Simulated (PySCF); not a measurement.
# Si3H8: NMR shifts at several levels of theory

Aim: compute the NMR shifts of Si3H8 (`[SiH3][SiH2][SiH3]`) at several levels, and see how far they spread and what each costs.

The runs use PySCF 2.14.0, with density-fitted response routines of our own; the level of theory stands in each step. All values are computed, except where a source is named. Atoms are numbered from 0 throughout.

**Experimental background.**

C. Corminboeuf, T. Heine, J. Weber, Chem. Phys. Lett. 357 (2002) 1 reports: 29Si shift of Si0, Si2 against TMS (phase not stated) -98 ppm; 29Si shift of Si1 against TMS (phase not stated) -115.7 ppm.

How close the calculation comes is told below.

## Step 1: The molecule as given

11 atoms, charge 0, multiplicity 1; geometry from: GFN2-xTB.

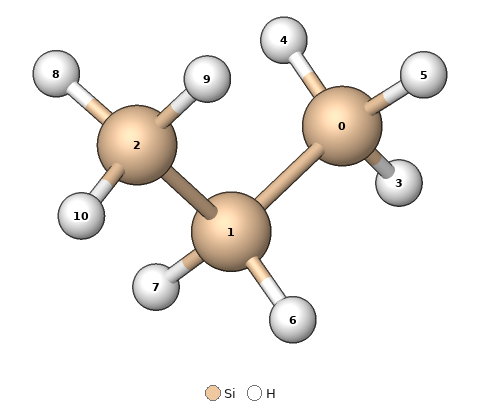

As it starts; silicon light orange, hydrogen white, atoms numbered.

## Step 2: Relaxing the molecule at PBE0-D3(BJ)/def2-SVP

The job: settings as JSON, then the geometry in Å.

```
{"job": {"xc": "PBE0", "basis": "def2-SVP", "d3": "d3bj", "grid": 1, "kind": "geom"}, "charge": 0, "multiplicity": 1}
Si     1.855580     0.716000    -0.009540
Si     0.175560    -0.871790    -0.127960
Si    -1.984400    -0.071240     0.093610
H      3.207510     0.179280    -0.180030
H      1.696750     1.753770    -1.032610
H      1.848770     1.407490     1.282620
H      0.422960    -1.925980     0.872740
H      0.287990    -1.600620    -1.403260
H     -2.387280     0.744100    -1.056230
H     -2.109220     0.788190     1.274470
H     -3.003380    -1.113870     0.234260
```

Standard output:

```text
step   0  E = -872.62117286  max force = 0.011657
step   1  E = -872.62562567  max force = 0.007831
step   2  E = -872.62600739  max force = 0.003665
step   3  E = -872.62611927  max force = 0.000634
step   4  E = -872.62615202  max force = 0.000726
step   5  E = -872.62619276  max force = 0.001083
step   6  E = -872.62620501  max force = 0.000690
step   7  E = -872.62621699  max force = 0.000332
optimisation converged
```

It took 15 s on 1 thread, shared host.

Step by step:

```tsv
step	energy from step 0 (eV)	largest force component (eV/Å)
0	0.0000	0.5994
1	-0.1212	0.4027
2	-0.1316	0.1885
3	-0.1346	0.0326
4	-0.1355	0.0373
5	-0.1366	0.0557
6	-0.1369	0.0355
7	-0.1373	0.0171
```

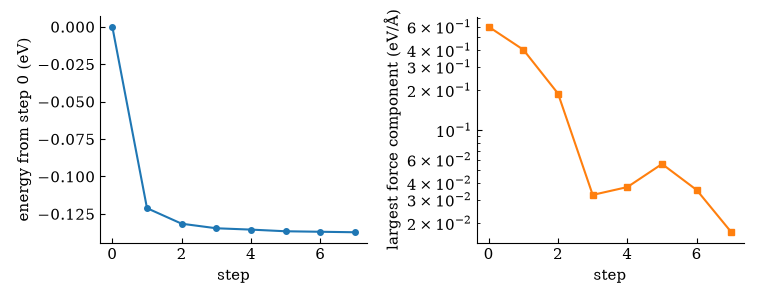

Energy and force, step by step.

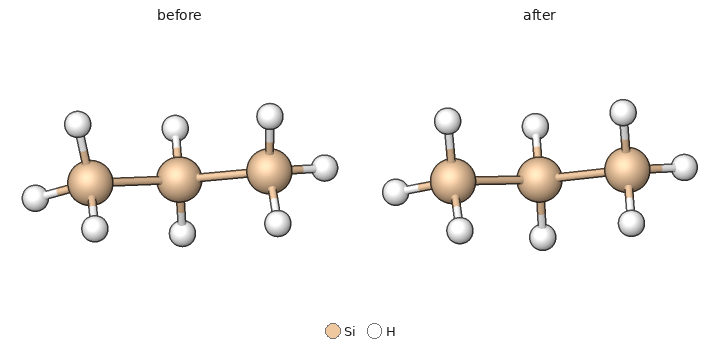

Before and after, at one scale.

Distances of close pairs at the start and the end, largest changes first:

```tsv
bond	before (Å)	after (Å)	change (Å)
Si1–Si2	2.314	2.345	+0.031
Si0–H3	1.465	1.495	+0.031
Si2–H10	1.465	1.495	+0.031
Si0–H5	1.466	1.496	+0.030
Si2–H9	1.466	1.496	+0.030
Si0–H4	1.466	1.496	+0.030
Si2–H8	1.466	1.496	+0.030
Si0–Si1	2.315	2.344	+0.030
```

The final coordinates are the input of the step that follows.

```tsv
at the end point	value
rotational constants (GHz, main isotopes)	8.822, 2.043, 1.762
dipole moment (D)	0.10
```

## Step 3: NMR shieldings: PBE0/cc-pVDZ

The job: settings as JSON, then the geometry in Å.

```
{"job": {"kind": "nmr", "xc": "PBE0", "basis": "cc-pVDZ", "pop": true}, "charge": 0, "multiplicity": 1}
Si     1.801185     0.729278    -0.010607
Si     0.195785    -0.975421    -0.121335
Si    -1.938758    -0.026957     0.087958
H      3.189188     0.194354    -0.163475
H      1.545901     1.726172    -1.096535
H      1.694832     1.426166     1.308929
H      0.427190    -1.966541     0.977111
H      0.303714    -1.688582    -1.433912
H     -2.197242     0.874576    -1.077409
H     -2.005012     0.785595     1.342437
H     -3.005942    -1.073310     0.134909
```

With the program's defaults for keys left out, this is: GIAO PBE0/cc-pVDZ NMR shielding, non-relativistic, gas phase.

Standard output:

```text
coarse grid: 9832 points
cycle   1  E = -872.8693650817  dE = -3.217e-01  |g| = 9.828e-02  |ddm| = 5.333e+00
cycle   2  E = -872.8722118009  dE = -2.847e-03  |g| = 3.625e-02  |ddm| = 4.675e-01
cycle   3  E = -872.8726441523  dE = -4.324e-04  |g| = 1.786e-02  |ddm| = 1.515e-01
cycle   4  E = -872.8727798231  dE = -1.357e-04  |g| = 1.563e-03  |ddm| = 5.953e-02
cycle   5  E = -872.8727807761  dE = -9.529e-07  |g| = 4.325e-04  |ddm| = 6.750e-03
final grid: 78760 points
cycle   6  E = -872.8877581272  dE = -1.684e-06  |g| = 7.760e-04  |ddm| = 1.361e-02
cycle   7  E = -872.8877582360  dE = -1.089e-07  |g| = 4.975e-04  |ddm| = 4.765e-03
cycle   8  E = -872.8877583337  dE = -9.765e-08  |g| = 6.110e-05  |ddm| = 1.940e-03
cycle   9  E = -872.8877583353  dE = -1.598e-09  |g| = 1.453e-05  |ddm| = 1.867e-04
cycle  10  E = -872.8877583354  dE = -8.913e-11  |g| = 1.232e-06  |ddm| = 5.236e-05
converged SCF energy = -872.8877583354

GIAO shielding tensors (ppm)
atom      isotropic    diamagn.    paramagn.     s11        s22        s33       span
  0 Si     507.901     881.693    -373.792    502.909    504.471    516.324     13.414
  1 Si     517.301     882.956    -365.655    511.563    517.158    523.181     11.617
  2 Si     507.943     881.690    -373.746    503.364    504.082    516.384     13.019
  3 H       27.523      28.433      -0.911     24.197     24.971     33.400      9.203
  4 H       27.736      29.390      -1.653     24.451     25.854     32.904      8.452
  5 H       27.734      29.367      -1.633     24.465     25.809     32.927      8.461
  6 H       27.838      29.272      -1.433     24.541     25.332     33.641      9.100
  7 H       27.838      29.271      -1.433     24.589     25.307     33.618      9.029
  8 H       27.730      29.332      -1.602     24.510     25.728     32.950      8.440
  9 H       27.742      29.421      -1.680     24.407     25.932     32.886      8.480
 10 H       27.524      28.438      -0.914     24.196     24.979     33.397      9.200
```

Wall time 3.7 s (1 thread, shared host).

Shifts follow as δ = σ(reference) − σ, with reference shieldings (ppm) from runs at the same level and on the same kind of geometry: 1H TMS 31.29, 29Si TMS 418.6. The references are single molecules in the gas phase. Atoms listed in one row are averaged.

```tsv
atoms	environment	σ (ppm)	δ (ppm)	measured
H3, H4, H5, H8, H9, H10	hydrogen on a silicon bonded to Si	27.66	3.63	–
H6, H7	hydrogen on a silicon bonded to 2 Si	27.84	3.45	–
Si0, Si2	silicon bonded to Si, 3 H	507.9	-89.3	-98.0
Si1	silicon bonded to 2 Si, 2 H	517.3	-98.7	-115.7
```

Measured values: C. Corminboeuf, T. Heine, J. Weber, Chem. Phys. Lett. 357 (2002) 1, against TMS.

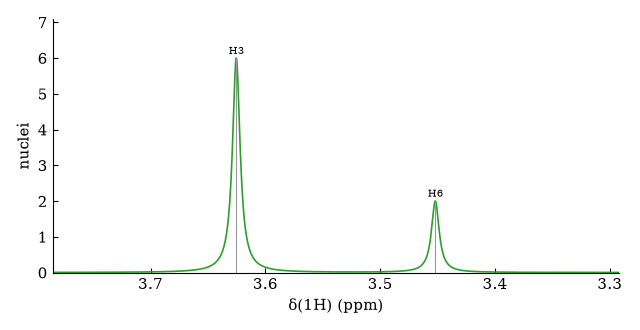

1H lines at the computed shifts, without couplings. Lines are broadened to a width of 0.01 ppm (Lorentzian).

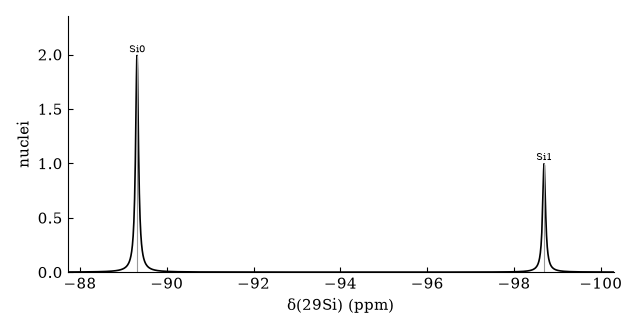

29Si lines at the computed shifts, without couplings. Lines are broadened to a width of 0.08 ppm (Lorentzian).

The run also stored atomic charges by several schemes (e):

```tsv
atoms	Mulliken	IAO	Hirshfeld	ESP fit
Si0, Si2	0.09	0.27	0.21	0.10
Si1	0.00	0.13	0.14	0.12
```

IAO charges:

```tsv
atom	value (e)
Si0	0.27
Si1	0.13
Si2	0.27
H3	-0.08
H4	-0.09
H5	-0.09
H6	-0.08
H7	-0.08
H8	-0.09
H9	-0.09
H10	-0.08
```

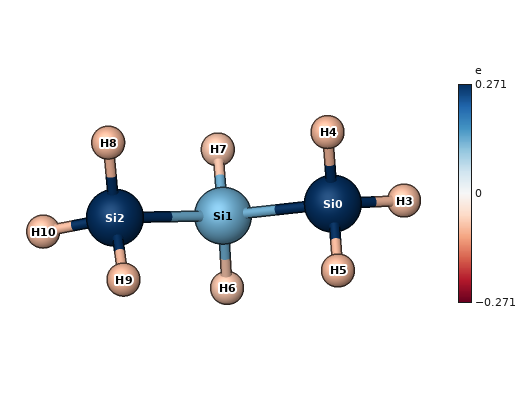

IAO charges, as colours on the atoms.

Mayer bond orders: Si0–Si1 0.97, Si1–Si2 0.97.

## Step 4: Shielding tensors: PBE0/cc-pVTZ

Same as in step 3 but for these lines:

```diff
@@ -1,2 +1,2 @@
-{"job": {"kind": "nmr", "xc": "PBE0", "basis": "cc-pVDZ", "pop": true}, "charge": 0, "multiplicity": 1}
+{"job": {"kind": "nmr", "xc": "PBE0", "basis": "cc-pVTZ", "pop": true}, "charge": 0, "multiplicity": 1}
 Si     1.801185     0.729278    -0.010607
```

Level: GIAO PBE0/cc-pVTZ NMR shielding, non-relativistic, gas phase.

Standard output:

```text
coarse grid: 9832 points
cycle   1  E = -872.9112098188  dE = -3.649e-01  |g| = 1.486e-01  |ddm| = 5.513e+00
cycle   2  E = -872.9148475805  dE = -3.638e-03  |g| = 5.482e-02  |ddm| = 4.692e-01
cycle   3  E = -872.9152762855  dE = -4.287e-04  |g| = 1.678e-02  |ddm| = 9.892e-02
cycle   4  E = -872.9153682508  dE = -9.197e-05  |g| = 4.785e-03  |ddm| = 4.864e-02
cycle   5  E = -872.9153778003  dE = -9.550e-06  |g| = 5.201e-04  |ddm| = 1.144e-02
final grid: 78760 points
cycle   6  E = -872.9302310168  dE = -1.308e-05  |g| = 5.982e-04  |ddm| = 4.206e-02
cycle   7  E = -872.9302310820  dE = -6.519e-08  |g| = 3.167e-04  |ddm| = 2.515e-03
cycle   8  E = -872.9302311091  dE = -2.712e-08  |g| = 1.087e-04  |ddm| = 7.775e-04
cycle   9  E = -872.9302311137  dE = -4.563e-09  |g| = 1.582e-05  |ddm| = 2.818e-04
cycle  10  E = -872.9302311138  dE = -9.868e-11  |g| = 1.521e-06  |ddm| = 3.445e-05
converged SCF energy = -872.9302311138

GIAO shielding tensors (ppm)
atom      isotropic    diamagn.    paramagn.     s11        s22        s33       span
  0 Si     462.664     885.794    -423.130    457.965    462.075    467.952      9.987
  1 Si     478.244     887.121    -408.877    470.857    474.220    489.655     18.798
  2 Si     462.741     885.789    -423.048    458.317    461.922    467.983      9.666
  3 H       27.456      28.434      -0.978     24.331     25.034     33.004      8.672
  4 H       27.661      29.389      -1.729     24.549     25.896     32.537      7.988
  5 H       27.659      29.368      -1.709     24.563     25.849     32.564      8.001
  6 H       27.743      29.327      -1.584     24.639     25.358     33.232      8.593
  7 H       27.742      29.328      -1.586     24.692     25.329     33.205      8.513
  8 H       27.656      29.332      -1.676     24.608     25.770     32.589      7.981
  9 H       27.665      29.419      -1.754     24.503     25.972     32.519      8.016
 10 H       27.457      28.438      -0.981     24.330     25.040     33.000      8.670
```

It took 12 s on 1 thread, shared host.

This run: δ Si0 -102.7, Si1 -118.2, H3 3.70, H6 3.55 ppm (means over like atoms).

## Step 5: Nuclear shieldings: PBE0/aug-cc-pVDZ

Same as in step 4 but for these lines:

```diff
@@ -1,2 +1,2 @@
-{"job": {"kind": "nmr", "xc": "PBE0", "basis": "cc-pVTZ", "pop": true}, "charge": 0, "multiplicity": 1}
+{"job": {"kind": "nmr", "xc": "PBE0", "basis": "aug-cc-pVDZ", "pop": true}, "charge": 0, "multiplicity": 1}
 Si     1.801185     0.729278    -0.010607
```

With the program's defaults for keys left out, this is: GIAO PBE0/aug-cc-pVDZ NMR shielding, non-relativistic, gas phase.

Standard output:

```text
coarse grid: 9832 points
cycle   1  E = -872.8725773805  dE = -3.254e-01  |g| = 9.951e-02  |ddm| = 6.169e+00
cycle   2  E = -872.8754872452  dE = -2.910e-03  |g| = 3.282e-02  |ddm| = 5.690e-01
cycle   3  E = -872.8758075274  dE = -3.203e-04  |g| = 1.805e-02  |ddm| = 1.679e-01
cycle   4  E = -872.8759472097  dE = -1.397e-04  |g| = 1.675e-03  |ddm| = 5.725e-02
cycle   5  E = -872.8759483381  dE = -1.128e-06  |g| = 4.522e-04  |ddm| = 8.570e-03
final grid: 78760 points
cycle   6  E = -872.8909916785  dE = -4.101e-06  |g| = 8.159e-04  |ddm| = 8.511e-02
cycle   7  E = -872.8909918095  dE = -1.310e-07  |g| = 5.109e-04  |ddm| = 7.737e-03
cycle   8  E = -872.8909919109  dE = -1.014e-07  |g| = 6.965e-05  |ddm| = 1.952e-03
cycle   9  E = -872.8909919129  dE = -2.015e-09  |g| = 2.274e-05  |ddm| = 2.950e-04
cycle  10  E = -872.8909919132  dE = -2.292e-10  |g| = 1.571e-06  |ddm| = 8.449e-05
converged SCF energy = -872.8909919132

GIAO shielding tensors (ppm)
atom      isotropic    diamagn.    paramagn.     s11        s22        s33       span
  0 Si     516.137     892.849    -376.712    508.972    511.564    527.876     18.904
  1 Si     517.838     891.384    -373.547    512.060    520.601    520.853      8.793
  2 Si     516.207     892.849    -376.642    509.453    511.206    527.962     18.509
  3 H       27.478      28.808      -1.330     24.250     24.944     33.241      8.991
  4 H       27.694      30.079      -2.385     24.451     25.843     32.787      8.336
  5 H       27.693      30.174      -2.481     24.464     25.796     32.819      8.355
  6 H       27.790      29.918      -2.129     24.618     25.301     33.450      8.832
  7 H       27.790      29.977      -2.188     24.676     25.269     33.424      8.748
  8 H       27.689      30.151      -2.462     24.512     25.712     32.843      8.330
  9 H       27.698      30.095      -2.397     24.403     25.923     32.769      8.366
 10 H       27.480      28.817      -1.338     24.248     24.952     33.238      8.990
```

Run time: 7.8 s. Hardware: 1 thread, shared host.

This run: δ Si0 -99.5, Si1 -101.1, H3 3.77, H6 3.61 ppm (means over like atoms).

## Step 6: Nuclear shieldings: PBE0/IGLO-III

Same as in step 5 but for these lines:

```diff
@@ -1,2 +1,2 @@
-{"job": {"kind": "nmr", "xc": "PBE0", "basis": "aug-cc-pVDZ", "pop": true}, "charge": 0, "multiplicity": 1}
+{"job": {"kind": "nmr", "xc": "PBE0", "basis": "IGLO-III", "pop": true}, "charge": 0, "multiplicity": 1}
 Si     1.801185     0.729278    -0.010607
```

With the program's defaults for keys left out, this is: GIAO PBE0/IGLO-III NMR shielding, non-relativistic, gas phase.

Standard output:

```text
coarse grid: 9832 points
cycle   1  E = -872.9054429289  dE = -4.141e-01  |g| = 2.147e-01  |ddm| = 2.234e+00
cycle   2  E = -872.9093063287  dE = -3.863e-03  |g| = 8.896e-02  |ddm| = 1.468e-01
cycle   3  E = -872.9099437131  dE = -6.374e-04  |g| = 1.911e-02  |ddm| = 5.785e-02
cycle   4  E = -872.9100303762  dE = -8.666e-05  |g| = 6.667e-03  |ddm| = 2.363e-02
cycle   5  E = -872.9100461472  dE = -1.577e-05  |g| = 6.025e-04  |ddm| = 7.210e-03
cycle   6  E = -872.9100462306  dE = -8.346e-08  |g| = 1.608e-04  |ddm| = 6.868e-04
final grid: 78760 points
cycle   7  E = -872.9225087766  dE = -4.328e-05  |g| = 2.129e-03  |ddm| = 1.389e-02
cycle   8  E = -872.9225089309  dE = -1.543e-07  |g| = 7.206e-04  |ddm| = 1.194e-03
cycle   9  E = -872.9225089561  dE = -2.517e-08  |g| = 1.347e-04  |ddm| = 2.884e-04
cycle  10  E = -872.9225089579  dE = -1.786e-09  |g| = 3.690e-05  |ddm| = 1.062e-04
cycle  11  E = -872.9225089582  dE = -3.149e-10  |g| = 3.445e-06  |ddm| = 3.319e-05
converged SCF energy = -872.9225089582

GIAO shielding tensors (ppm)
atom      isotropic    diamagn.    paramagn.     s11        s22        s33       span
  0 Si     451.164     887.015    -435.851    444.502    449.671    459.319     14.817
  1 Si     463.055     888.694    -425.638    457.541    458.461    473.163     15.622
  2 Si     451.228     887.012    -435.785    444.867    449.464    459.353     14.486
  3 H       27.446      28.645      -1.199     24.408     25.077     32.854      8.446
  4 H       27.632      29.260      -1.628     24.587     25.917     32.391      7.804
  5 H       27.630      29.245      -1.615     24.600     25.871     32.420      7.820
  6 H       27.718      29.564      -1.846     24.690     25.403     33.061      8.371
  7 H       27.716      29.561      -1.845     24.741     25.371     33.036      8.295
  8 H       27.627      29.224      -1.597     24.646     25.793     32.443      7.797
  9 H       27.636      29.278      -1.642     24.541     25.992     32.375      7.833
 10 H       27.447      28.646      -1.199     24.407     25.083     32.851      8.444
```

Run time: 12 s. Hardware: 1 thread, shared host.

Key values: δ Si0 -105.9, Si1 -117.7, H3 3.80, H6 3.66 ppm (means over like atoms).

## Step 7: Nuclear shieldings: PBE0/pcSseg-0

Same as in step 6 but for these lines:

```diff
@@ -1,2 +1,2 @@
-{"job": {"kind": "nmr", "xc": "PBE0", "basis": "IGLO-III", "pop": true}, "charge": 0, "multiplicity": 1}
+{"job": {"kind": "nmr", "xc": "PBE0", "basis": "pcSseg-0", "pop": true}, "charge": 0, "multiplicity": 1}
 Si     1.801185     0.729278    -0.010607
```

With the program's defaults for keys left out, this is: GIAO PBE0/pcSseg-0 NMR shielding, non-relativistic, gas phase.

Standard output:

```text
coarse grid: 9832 points
cycle   1  E = -871.7242512805  dE = -3.924e-01  |g| = 1.441e-01  |ddm| = 2.849e+00
cycle   2  E = -871.7274239809  dE = -3.173e-03  |g| = 8.916e-02  |ddm| = 2.919e-01
cycle   3  E = -871.7300242797  dE = -2.600e-03  |g| = 8.636e-03  |ddm| = 1.540e-01
cycle   4  E = -871.7300541468  dE = -2.987e-05  |g| = 1.963e-03  |ddm| = 1.833e-02
cycle   5  E = -871.7300555022  dE = -1.355e-06  |g| = 4.476e-04  |ddm| = 3.976e-03
final grid: 78760 points
cycle   6  E = -871.8384853453  dE = -3.502e-06  |g| = 6.330e-04  |ddm| = 1.070e-02
cycle   7  E = -871.8384854117  dE = -6.643e-08  |g| = 4.080e-04  |ddm| = 1.914e-03
cycle   8  E = -871.8384854658  dE = -5.410e-08  |g| = 3.259e-05  |ddm| = 6.913e-04
cycle   9  E = -871.8384854662  dE = -3.963e-10  |g| = 7.226e-06  |ddm| = 7.884e-05
converged SCF energy = -871.8384854662

GIAO shielding tensors (ppm)
atom      isotropic    diamagn.    paramagn.     s11        s22        s33       span
  0 Si     505.273     880.417    -375.145    492.221    499.131    524.467     32.246
  1 Si     532.508     881.834    -349.326    529.344    530.125    538.055      8.711
  2 Si     505.304     880.413    -375.110    492.306    499.060    524.545     32.239
  3 H       29.493      29.180       0.313     25.725     26.893     35.862     10.137
  4 H       29.632      29.265       0.368     25.885     27.821     35.190      9.305
  5 H       29.624      29.256       0.368     25.895     27.772     35.204      9.309
  6 H       29.916      30.038      -0.122     25.880     27.480     36.386     10.506
  7 H       29.910      30.042      -0.131     25.897     27.460     36.374     10.477
  8 H       29.611      29.253       0.358     25.922     27.682     35.229      9.306
  9 H       29.646      29.265       0.381     25.858     27.912     35.168      9.310
 10 H       29.492      29.178       0.314     25.721     26.897     35.858     10.137
```

Run time: 2 s. Hardware: 1 thread, shared host.

In short: δ Si0 -156.8, Si1 -184.0, H3 3.25, H6 2.92 ppm (means over like atoms).

## Step 8: Run by run: NMR shifts

Shifts (ppm), means over like atoms, with basis size and wall time:

```tsv
run	H3	H6	Si0	Si1	functions	time
PBE0/cc-pVDZ	3.63	3.45	-89.3	-98.7	94	3.7 s
PBE0/cc-pVTZ	3.70	3.55	-102.7	-118.2	214	12 s
PBE0/aug-cc-pVDZ	3.77	3.61	-99.5	-101.1	153	7.8 s
PBE0/IGLO-III	3.80	3.66	-105.9	-117.7	212	12 s
PBE0/pcSseg-0	3.25	2.92	-156.8	-184.0	55	2 s
measured	–	–	-98.0	-115.7	–	–
```

Measured: C. Corminboeuf, T. Heine, J. Weber, Chem. Phys. Lett. 357 (2002) 1.

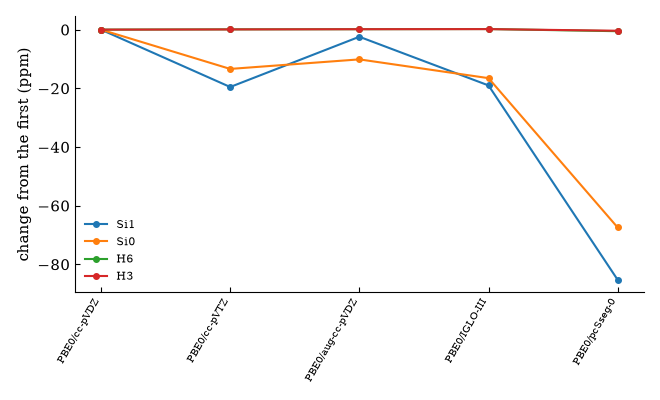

How the tabulated atoms move from run to run.

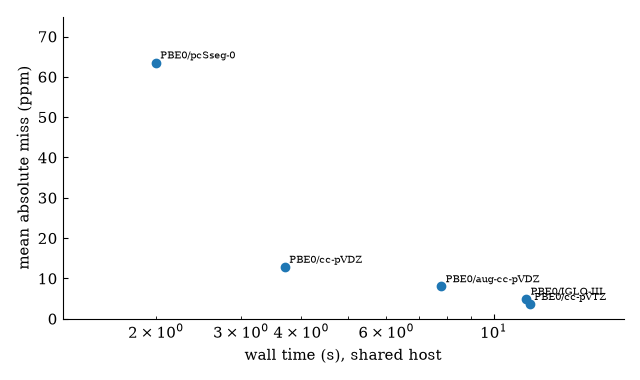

Cost against miss for the 2 measured 29Si shifts.

## Step 9: Summary of results

```
                                                               quantity                                        value
                                   rotational constants (main isotopes)                         8.82, 2.04, 1.76 GHz
  1H shifts against TMS (PBE0/cc-pVDZ, means over atoms taken as alike)                               3.63, 3.45 ppm
29Si shifts against TMS (PBE0/cc-pVDZ, means over atoms taken as alike)                             -89.3, -98.7 ppm
                               measured, and computed on the same scale  Si0 δ -98.0, -89.3; Si1 δ -115.7, -98.7 ppm
                                              range of the shift of Si1                          -184.0 to -98.7 ppm
```

Single values in the summary come from the first run of each kind that ended normally (PBE0/cc-pVDZ), which need not be the best level. Over 7 steps the energy fell by 0.137 eV; of the close pairs, Si1–Si2 changed most, 2.314 to 2.345 Å. At PBE0/cc-pVDZ: The widest tensor belongs to Si0, Si2: span 13 ppm, with a paramagnetic part of -374 ppm. 2 measured 29Si shifts can be compared: mean absolute error 12.8 ppm, mean signed error +12.8 ppm. Vibration, temperature and solvent are missing from the calculation, and it holds one conformer, so part of the miss against the measured shifts is not the functional's. In ppm, Si1 moves most: its shift spreads over 85.3 ppm, from -184.0 (PBE0/pcSseg-0) to -98.7 (PBE0/cc-pVDZ). Most of that comes from the computed reference, not from the atom's own shielding. For the 2 measured 29Si shifts, PBE0/cc-pVTZ misses least (3.6 ppm, 12 s) and PBE0/pcSseg-0 most (63.5 ppm, 2 s). One molecule ranks no method: errors cancel, and vibration and temperature are missing from all runs.
